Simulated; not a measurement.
# Charge states of V_O(1) in ZnP₂O₆

An O vacancy (V_O(1)) in ZnP₂O₆ (C2/c), in a supercell of 72 atoms. The total energies were computed with LDA, at geometries from PBEsol. The number in brackets tells inequivalent sites apart, in the order of the run's input. Formation energies are given with chemical potentials of the pure elements. For O this is the O-rich limit, where the defect costs the most; other conditions shift all charge states alike. Each straight piece belongs to one charge state, whose charge is the slope; dots mark the transition levels.

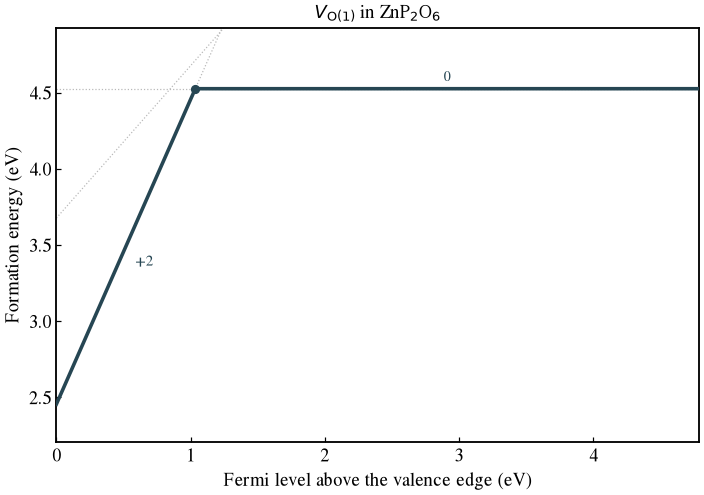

As the Fermi level rises through the gap, the lowest state goes +2 → 0. The transition level is ε(+2/0) = 1.04 eV, counted from the valence edge. +1 is never the lowest state: the defect goes from +2 straight to 0, which is called negative-U behaviour.

| charge state | formation energy at the valence edge (eV) | at the conduction edge (eV) |
| --- | --- | --- |
| +2 | 2.45 | 12.04 |
| +1 | 3.68 | 8.47 |
| 0 | 4.52 | 4.52 |
| −1 | 9.73 | 4.94 |

Charge states from +2 to −1 were run. Charged states carry corrections for the periodic images and the potential's zero, of up to 0.82 eV. LDA gives a gap of 4.79 eV, probably less than the measured one, and it can misplace deep levels by an eV or more. Whether ZnP₂O₆ takes this structure at room conditions isn't tested here.

Measured cost of this study's runs, whether or not they are used above, all on 4 threads of Arm Neoverse V2, shared host:

| run | level | formula | atoms | charge | k-mesh | cutoff | wall time |
| --- | --- | --- | --- | --- | --- | --- | --- |
| SCF | LDA, spin-polarised | Zn8P16O47 | 71 | -1 | 1×1×1 | 420 eV | 45 s |
| SCF | LDA | Zn8P16O47 | 71 | 0 | 1×1×1 | 420 eV | 18 s |
| SCF | LDA, spin-polarised | Zn8P16O47 | 71 | +1 | 1×1×1 | 420 eV | 45 s |
| SCF | LDA | Zn8P16O47 | 71 | +2 | 1×1×1 | 420 eV | 18 s |
| SCF | LDA | ZnP2O6 | 36 | 0 | 1×1×2 | 420 eV | 5.1 s |
| SCF and bands | LDA | ZnP2O6 | 18 | 0 | 5×5×6 | 420 eV | 52 s |
| place-levels (post-processing) | LDA | Zn8P16O47 | 71 | 0 | – | – | 0.21 s |

Each time is that of one step. Some steps read the files of earlier runs, which need not all be listed here.
